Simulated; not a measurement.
# As on the F site in NaF: how the atoms around it move

As on the F site in NaF, a crystal with space group Fm3̄m: charge state −2, in a supercell of 54 atoms. The atoms were relaxed with PBEsol.

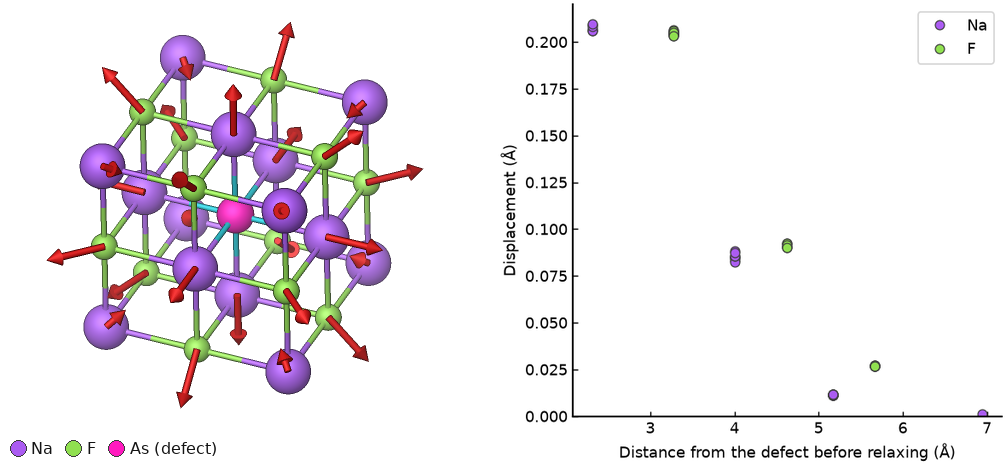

Left: the surroundings of the defect before relaxing, with arrows 7 times as long as the displacements. Right: how far each other atom moves.

The nearest neighbours of the As atom are six Na. Their distance from it grows from 2.31 to 2.52 Å on average. The largest displacement of another atom is 0.21 Å; beyond 4.9 Å, half the shortest distance between a defect and its periodic image, no atom moves by more than 0.03 Å.

Run time: 29 s on 4 threads of Arm Neoverse V1, shared host (relaxation of atoms, PBEsol, Na27AsF26, 54 atoms, charge -2, k-mesh 1×1×1, cutoff 420 eV).
